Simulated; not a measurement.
# Run report: GaAs, geometry relaxation (part 1 of 2)

System: GaAs (slab, 8 atoms in the cell).
Method: DFT PBE+D3(BJ), scalar-relativistic, plane waves, PAW, PAW set soft_1, no spin polarisation.

The structure derives from a Materials Project entry. The input holds or restrains some coordinates. Forces given for the steps count only the free coordinates.

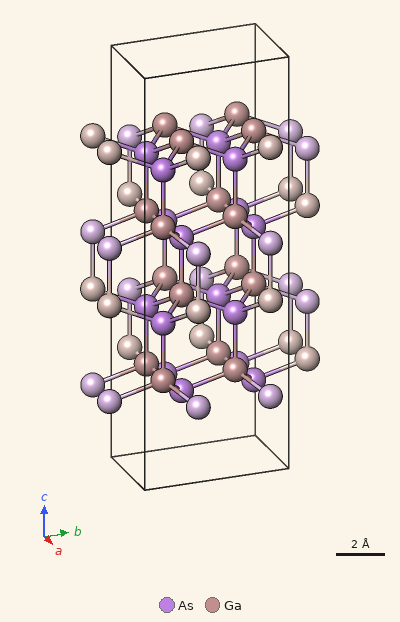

**Figure 1.** The structure as given in the input (ball-and-stick view of the 2 × 2 repeat of the cell, with the vacuum cut short, seen slightly off an axis; neighbours outside the cell are drawn fainter). An atom can appear more than once, as a periodic image. Near neighbours in the periodic cell (some may lie outside the picture): As has 3 Ga at 2.46 Å; Ga has 4 As at 2.46 to 2.47 Å; As has 4 Ga at 2.46 to 2.47 Å; Ga has 3 As at 2.46 Å.

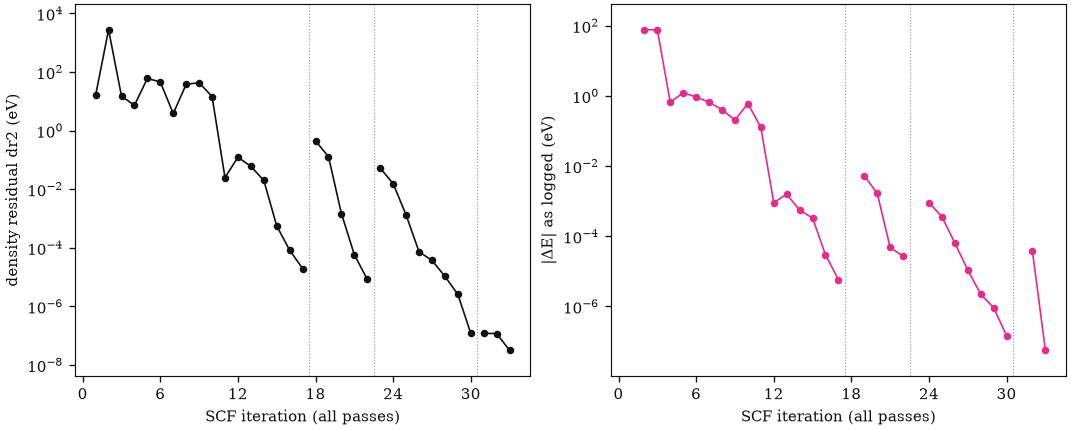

**Figure 2.** Convergence of the self-consistent field: density residual dr2 and size of the energy change against the SCF iteration. The dotted lines part the SCF passes of the relaxation: geometry steps, rejected trials and re-solves on a re-selected basis. The passes take 17, 5, 8 and 3 iterations.

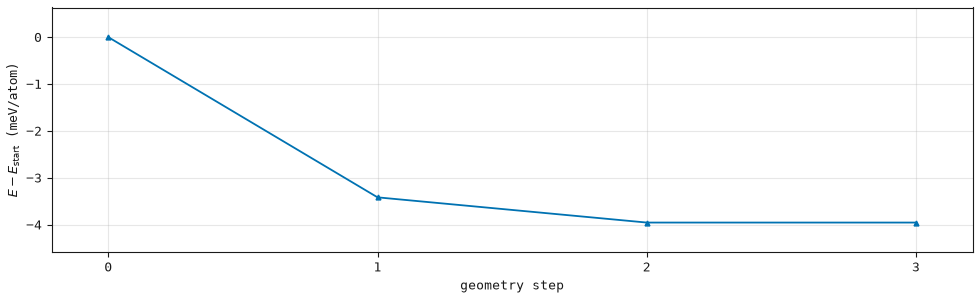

**Figure 3.** Progress of the restrained relaxation, step by step (the first geometry is step 0 here and step 1 in the log).

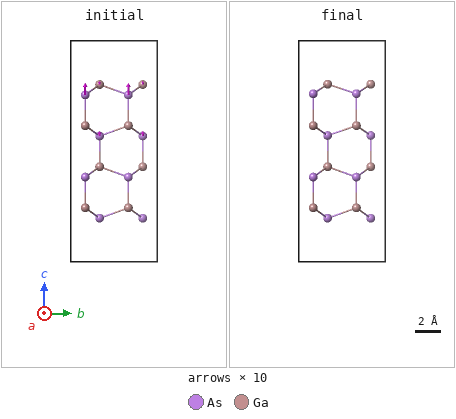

**Figure 4.** Before (left) and after (right) the restrained relaxation, at one scale (ball-and-stick view of the 1 × 2 repeat of the cell, with the vacuum cut short, along the a axis). The pink arrows give the displacements, magnified 10 times. Over 3 geometry steps the energy falls by 4.0 meV per atom. Largest force component: 0.62 eV/Å at the start, 0.017 eV/Å at the end. The largest move is that of As7, 0.097 Å. By element the largest moves are As 0.097 Å, Ga 0.027 Å. The lattice vectors keep their values. Among the contacts that change: Ga6–As7 2.466 → 2.562 Å, Ga4–As5 2.466 → 2.507 Å, As7–Ga8 2.455 → 2.432 Å, As5–Ga6 2.455 → 2.442 Å. (Atoms are counted from 1 in the order of the input.)

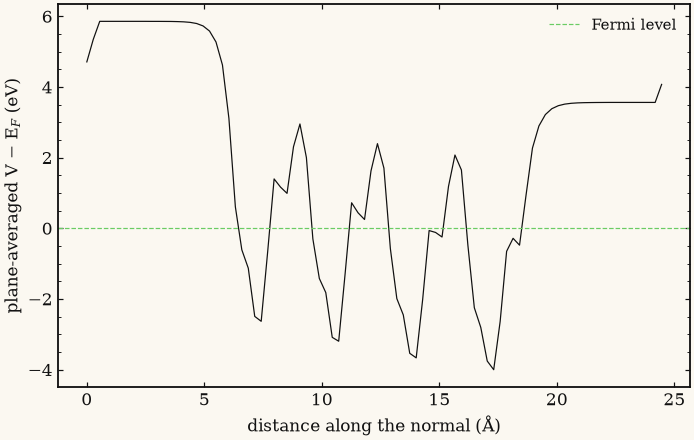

**Figure 5.** Plane average of the electrostatic potential energy of an electron across the cell, from the Fermi level. The vacuum level lies 3.56 eV above the Fermi level on the upper side and 5.86 eV on the lower.

The input that produced these results follows, with the program's output.

**The input**
```yaml
crystal:
  lattice:
    - [3.9999822066, 0.0, 0.0]
    - [-1.9999911033, 3.4640862056, 0.0]
    - [0.0, 0.0, 24.7305873301]
  atoms:
    - { symbol: As, position: [0.3333333333, 0.6666666667, 0.2830502934] }
    - { symbol: Ga, position: [0.6666666667, 0.3333333333, 0.316729811] }
    - { symbol: As, position: [0.6666666667, 0.3333333333, 0.4164569253] }
    - { symbol: Ga, position: [0.3333333333, 0.6666666667, 0.4501364429] }
    - { symbol: As, position: [0.3333333333, 0.6666666667, 0.5498635571] }
    - { symbol: Ga, position: [0.6666666667, 0.3333333333, 0.5835430747] }
    - { symbol: As, position: [0.6666666667, 0.3333333333, 0.683270189] }
    - { symbol: Ga, position: [0.3333333333, 0.6666666667, 0.7169497066] }
basis:
  ecutwfc: 420
kpoints:
  mp_grid: { grid: [9, 9, 1] }
hamiltonian:
  xc: pbe
  pseudopotentials: { kind: paw, paw: { folder: soft_1 } }
  dispersion: d3bj
scf:
  occupations: { method: gaussian, width: 0.05 }
output:
  forces: true
  eigenvalues: true
relax:
  adjacent_minimum: "off"
  f_tol: 0.03
  max_steps: 50
  constraints: [{ sites: [0, 1, 2, 3] }]
efield:
  axis: 3
  dipole_correction: true
  ramp_width: 0.04
```

Launch command:
```bash
dft run input.yaml --threads 4 --pin off --max-ram 12288MiB --backend cpu --events-out ev --progress --plain --runs-dir out
```

**Log**
```
Engine: dft, aarch64-unknown-linux-gnu
Pseudopotentials: kind: paw
Pseudopotential: As, paw, valence charge 15, recommended cutoff 420 eV (normal), [file]
Pseudopotential: Ga, paw, valence charge 13, recommended cutoff 420 eV (normal), [file]
Functional definition: PBE
  parameter kappa = 0.804
  parameter beta = 0.06672455060314922
  exchange = pbe_x(kappa = kappa, mu = beta*pi^2/3)
  correlation = pbe_c(beta = beta)
Crystal: 8 atoms, lattice volume = 342.674 Å³
Basis set: ecut = 420 eV, 6755 PW (Γ), exchange–correlation on 54×54×360 points (8 copies of the dense FFT grid, shifted against one another)
Bands: 68, of which v1, the nominal top of the filled ones, is band 56 counted from 1 (55 counted from 0)
Symmetry: 6 space group operations
Space group: P3m1 (ITA 156), of the structure as read, at distance tolerance 7.0e-5 Å
k-points: 12 of 81 (time reversal used)
Non-local potential: As, projectors of the file, l = 0: 2, l = 1: 2, l = 2: 3, l = 3: 1
Non-local potential: Ga, projectors of the file, l = 0: 2, l = 1: 2, l = 2: 3, l = 3: 1
PAW form: soft (Blöchl's): semilocal exchange-correlation on the pseudo side does not see the compensation charge
PAW one-centre angular grid: As, 590 points (default); XC on 64 Gauss nodes
PAW one-centre angular grid: Ga, 590 points (default); XC on 64 Gauss nodes
Initial density: superposition of atomic densities (neutral atoms: chi_scale 0, normalization atom)
Initial wavefunctions: pseudopotential atomic-orbital guess
Functional: x = pbe(κ = 0.804, μ = 0.2195149727645171), c = pbe(β = 0.06672455060314922)
SCF iter   1: F=—  HF=-34560.793260 eV  |F-HF|=—  |Δ(HF+E_count)|=         —  Δρ=2.93e-2  dr2=1.62e1  ethr=3.10e-3  p=0.000 e·Å  D=3.05e-6 V/Å  ΔV_dip=-0.00 eV  dr2_dipole=1.28e1  V_vac-E_F(+/−)=5.85/5.85 eV  ⟨swp⟩=6.6  Hψ=3270  notcnv=0  defer=7
efield: sawtooth ramp at fractional position 0.9800 (placed from the atoms, in the widest stretch of the axis that holds none; the zero of the levels goes with the place), width 0.0400; the density the first Hamiltonian is built on has a dipole p = 0.000 e·Å; the dipole correction subtracts the counter field D = 3.05e-6 V/Å, which shifts the + side's vacuum level by -0.00 eV against the − side's; the planar-averaged density in the ramp window peaks in size at 1.3e-5 e/Å³
preconditioner: auto → Resta (q_TF=auto, 2.264 Å⁻¹)  ε∞=2.5  [insulator: Δε(μ)=0.837 eV  Ē_g=13.939 eV  σ=0.050 eV  W_gap=1.00  n_scr=82 (ndim 8)  ℏωp=17.0 eV  f_vac=0.439  D(μ)=0.00/eV (n_scr^D=0)  ε∞_Penn≈2.5  vacuum switching on, ρ_ref=1.4e-2 e/Å³]
SCF iter   2: F=—  HF=-34637.625534 eV  |F-HF|=—  |Δ(HF+E_count)|=    7.68e1  Δρ=9.96e-2  dr2=2.78e3  ethr=3.10e-3  p=1.501 e·Å  D=7.93e-1 V/Å  ΔV_dip=-19.60 eV  dr2_dipole=2.90e3  V_vac-E_F(+/−)=-3.44/16.16 eV  ⟨swp⟩=13.9  Hψ=4080  notcnv=0  defer=67  recentre
preconditioner: auto → LDOS  [insulator: Δε(μ)=0.085 eV  Ē_g=14.057 eV  σ=0.050 eV  W_gap=0.64  n_scr=82 (ndim 8)  ℏωp=17.0 eV  f_vac=0.442  D(μ)=1.91/eV (n_scr^D=6)  ε∞_Penn≈2.5  β→1.0]
SCF iter   3: F=—  HF=-34560.574950 eV  |F-HF|=—  |Δ(HF+E_count)|=    7.71e1  Δρ=2.73e-2  dr2=1.50e1  ethr=3.10e-3  p=0.007 e·Å  D=3.90e-3 V/Å  ΔV_dip=-0.10 eV  dr2_dipole=1.21e1  V_vac-E_F(+/−)=5.82/5.92 eV  ⟨swp⟩=6.2  Hψ=2581  notcnv=0  defer=67
SCF iter   4: F=—  HF=-34559.921876 eV  |F-HF|=—  |Δ(HF+E_count)|=   6.53e-1  Δρ=2.41e-2  dr2=7.33e0  ethr=3.10e-3  p=0.086 e·Å  D=4.56e-2 V/Å  ΔV_dip=-1.13 eV  dr2_dipole=5.34e0  V_vac-E_F(+/−)=5.34/6.47 eV  ⟨swp⟩=3.7  Hψ=1038  notcnv=0  defer=72
SCF iter   5: F=—  HF=-34561.161378 eV  |F-HF|=—  |Δ(HF+E_count)|=    1.24e0  Δρ=2.61e-2  dr2=6.06e1  ethr=3.10e-3  p=0.255 e·Å  D=1.35e-1 V/Å  ΔV_dip=-3.33 eV  dr2_dipole=5.29e1  V_vac-E_F(+/−)=3.49/6.82 eV  ⟨swp⟩=4.2  Hψ=1100  notcnv=0  defer=72  recentre
SCF iter   6: F=—  HF=-34560.226620 eV  |F-HF|=—  |Δ(HF+E_count)|=   9.35e-1  Δρ=2.46e-2  dr2=4.58e1  ethr=3.10e-3  p=0.201 e·Å  D=1.06e-1 V/Å  ΔV_dip=-2.63 eV  dr2_dipole=4.06e1  V_vac-E_F(+/−)=4.19/6.81 eV  ⟨swp⟩=4.3  Hψ=1156  notcnv=0  defer=56
SCF iter   7: F=—  HF=-34559.564611 eV  |F-HF|=—  |Δ(HF+E_count)|=   6.62e-1  Δρ=1.43e-2  dr2=3.85e0  ethr=3.10e-3  p=0.233 e·Å  D=1.23e-1 V/Å  ΔV_dip=-3.04 eV  dr2_dipole=2.62e0  V_vac-E_F(+/−)=3.05/6.07 eV  ⟨swp⟩=5.0  Hψ=1095  notcnv=0  defer=59
SCF iter   8: F=—  HF=-34559.971415 eV  |F-HF|=—  |Δ(HF+E_count)|=   4.07e-1  Δρ=1.78e-2  dr2=3.82e1  ethr=3.10e-3  p=0.363 e·Å  D=1.92e-1 V/Å  ΔV_dip=-4.74 eV  dr2_dipole=3.90e1  V_vac-E_F(+/−)=1.54/6.26 eV  ⟨swp⟩=4.2  Hψ=1214  notcnv=0  defer=61  recentre
SCF iter   9: F=—  HF=-34560.177758 eV  |F-HF|=—  |Δ(HF+E_count)|=   2.06e-1  Δρ=1.84e-2  dr2=4.32e1  ethr=3.10e-3  p=0.352 e·Å  D=1.86e-1 V/Å  ΔV_dip=-4.60 eV  dr2_dipole=4.30e1  V_vac-E_F(+/−)=1.68/6.26 eV  ⟨swp⟩=1.2  Hψ=803  notcnv=0  defer=61
SCF iter  10: F=—  HF=-34559.569144 eV  |F-HF|=—  |Δ(HF+E_count)|=   6.09e-1  Δρ=1.12e-2  dr2=1.46e1  ethr=3.10e-3  p=0.272 e·Å  D=1.44e-1 V/Å  ΔV_dip=-3.56 eV  dr2_dipole=1.46e1  V_vac-E_F(+/−)=2.45/5.98 eV  ⟨swp⟩=3.5  Hψ=953  notcnv=0  defer=58
SCF iter  11: F=—  HF=-34559.441158 eV  |F-HF|=—  |Δ(HF+E_count)|=   1.28e-1  Δρ=1.29e-3  dr2=2.50e-2  ethr=3.10e-3  p=0.214 e·Å  D=1.13e-1 V/Å  ΔV_dip=-2.80 eV  dr2_dipole=1.28e-3  V_vac-E_F(+/−)=3.04/5.83 eV  ⟨swp⟩=3.2  Hψ=883  notcnv=0  defer=64
SCF iter  12: F=—  HF=-34559.440248 eV  |F-HF|=—  |Δ(HF+E_count)|=   9.10e-4  Δρ=1.36e-3  dr2=1.24e-1  ethr=2.23e-5  p=0.177 e·Å  D=9.32e-2 V/Å  ΔV_dip=-2.31 eV  dr2_dipole=9.46e-2  V_vac-E_F(+/−)=3.50/5.80 eV  ⟨swp⟩=4.6  Hψ=1490  notcnv=0  defer=59
SCF iter  13: F=—  HF=-34559.438663 eV  |F-HF|=—  |Δ(HF+E_count)|=   1.58e-3  Δρ=8.97e-4  dr2=6.01e-2  ethr=2.23e-5  p=0.170 e·Å  D=8.97e-2 V/Å  ΔV_dip=-2.22 eV  dr2_dipole=5.59e-2  V_vac-E_F(+/−)=3.62/5.83 eV  ⟨swp⟩=3.3  Hψ=860  notcnv=0  defer=58
SCF iter  14: F=—  HF=-34559.438104 eV  |F-HF|=—  |Δ(HF+E_count)|=   5.59e-4  Δρ=5.19e-4  dr2=2.01e-2  ethr=2.23e-5  p=0.168 e·Å  D=8.88e-2 V/Å  ΔV_dip=-2.20 eV  dr2_dipole=1.86e-2  V_vac-E_F(+/−)=3.63/5.82 eV  ⟨swp⟩=1.2  Hψ=817  notcnv=0  defer=58
SCF iter  15: F=—  HF=-34559.437770 eV  |F-HF|=—  |Δ(HF+E_count)|=   3.34e-4  Δρ=1.37e-4  dr2=5.55e-4  ethr=1.80e-5  p=0.166 e·Å  D=8.78e-2 V/Å  ΔV_dip=-2.17 eV  dr2_dipole=2.81e-4  V_vac-E_F(+/−)=3.64/5.81 eV  ⟨swp⟩=1.2  Hψ=796  notcnv=0  defer=58
SCF iter  16: F=—  HF=-34559.437741 eV  |F-HF|=—  |Δ(HF+E_count)|=   2.96e-5  Δρ=6.55e-5  dr2=8.24e-5  ethr=4.95e-7  p=0.166 e·Å  D=8.77e-2 V/Å  ΔV_dip=-2.17 eV  dr2_dipole=2.32e-5  V_vac-E_F(+/−)=3.64/5.81 eV  ⟨swp⟩=1.8  Hψ=780  notcnv=0  defer=58
SCF iter  17: F=-34559.437707 eV  HF=-34559.437735 eV  |F-HF|=2.81e-5  |Δ(HF+E_count)|=   5.85e-6  Δρ=3.81e-5  dr2=1.96e-5  ethr=2.01e-8  p=0.166 e·Å  D=8.78e-2 V/Å  ΔV_dip=-2.17 eV  dr2_dipole=9.81e-6  V_vac-E_F(+/−)=3.63/5.80 eV  ⟨swp⟩=14.0  Hψ=4922  notcnv=0
SCF 1 converged in 17 iterations: F = -34559.437707 eV  dr2 = 1.96e-5
  greatest PAW one-centre occupation: 0.999 electrons in one spin orbital (limit 2), on the As atom at site 0 (counted from 0), in its partial waves of l = 2
relax step   1: F+E_penalty+E_count = -34559.43770674 eV  Δ(F+E_penalty+E_count) = +0.000e0 eV  max|allowed force component| = 6.246e-1 eV/Å  Δτ_max = 0.0000 Å  (17 SCF iters, dr2 threshold 2.25e-5 eV, accepted)
Initial density: handed on by an earlier stage of this run
Initial wavefunctions: those handed on with the density
iter 1 solved again at ethr=4.32e-4 eV; its pass at ethr=3.10e-3 eV (dr2=4.84e-1 eV) is discarded
SCF iter   1: F=—  HF=-34559.472068 eV  |F-HF|=—  |Δ(HF+E_count)|=         —  Δρ=2.29e-3  dr2=4.48e-1  ethr=4.32e-4  p=0.166 e·Å  D=8.78e-2 V/Å  ΔV_dip=-2.17 eV  dr2_dipole=3.95e-1  V_vac-E_F(+/−)=3.62/5.79 eV  ⟨swp⟩=1.1  Hψ=2204  notcnv=0  defer=73
efield: sawtooth ramp at fractional position 0.9800 (handed on by an earlier solve), width 0.0400; the density the first Hamiltonian is built on has a dipole p = 0.166 e·Å; the dipole correction subtracts the counter field D = 8.78e-2 V/Å, which shifts the + side's vacuum level by -2.17 eV against the − side's; the planar-averaged density in the ramp window peaks in size at 1.3e-5 e/Å³
preconditioner: auto → LDOS  [insulator: Δε(μ)=0.129 eV  Ē_g=14.157 eV  σ=0.050 eV  W_gap=0.67  n_scr=82 (ndim 8)  ℏωp=17.0 eV  f_vac=0.450  D(μ)=3.69/eV (n_scr^D=10)  ε∞_Penn≈2.4  β→1.0]
SCF iter   2: F=—  HF=-34559.466788 eV  |F-HF|=—  |Δ(HF+E_count)|=   5.28e-3  Δρ=1.13e-3  dr2=1.29e-1  ethr=4.00e-4  p=0.177 e·Å  D=9.34e-2 V/Å  ΔV_dip=-2.31 eV  dr2_dipole=1.18e-1  V_vac-E_F(+/−)=3.52/5.83 eV  ⟨swp⟩=2.2  Hψ=775  notcnv=0  defer=73
SCF iter   3: F=—  HF=-34559.465122 eV  |F-HF|=—  |Δ(HF+E_count)|=   1.67e-3  Δρ=1.80e-4  dr2=1.47e-3  ethr=1.15e-4  p=0.173 e·Å  D=9.11e-2 V/Å  ΔV_dip=-2.25 eV  dr2_dipole=1.13e-3  V_vac-E_F(+/−)=3.57/5.83 eV  ⟨swp⟩=1.3  Hψ=742  notcnv=0  defer=73
SCF iter   4: F=—  HF=-34559.465074 eV  |F-HF|=—  |Δ(HF+E_count)|=   4.80e-5  Δρ=1.13e-4  dr2=5.80e-5  ethr=1.31e-6  p=0.173 e·Å  D=9.12e-2 V/Å  ΔV_dip=-2.25 eV  dr2_dipole=1.02e-5  V_vac-E_F(+/−)=3.57/5.83 eV  ⟨swp⟩=2.0  Hψ=952  notcnv=0  defer=74
SCF iter   5: F=-34559.465040 eV  HF=-34559.465047 eV  |F-HF|=7.03e-6  |Δ(HF+E_count)|=   2.70e-5  Δρ=2.20e-5  dr2=8.36e-6  ethr=2.18e-8  p=0.173 e·Å  D=9.12e-2 V/Å  ΔV_dip=-2.26 eV  dr2_dipole=9.87e-8  V_vac-E_F(+/−)=3.58/5.83 eV  ⟨swp⟩=11.8  Hψ=4175  notcnv=0
SCF 2 converged in 5 iterations: F = -34559.465040 eV  dr2 = 8.36e-6
relax step   2: F+E_penalty+E_count = -34559.46504038 eV  Δ(F+E_penalty+E_count) = -2.733e-2 eV  max|allowed force component| = 2.024e-1 eV/Å  Δτ_max = 0.0574 Å  (5 SCF iters, dr2 threshold 2.44e-5 eV, accepted)
```

Timing: the PBE+D3(BJ) relaxation behind this (8 atoms in its input) took 42 s of wall time on 4 threads of Arm Neoverse V1, with a peak memory of 0.89 GiB. The host was shared, and the program was a development build.
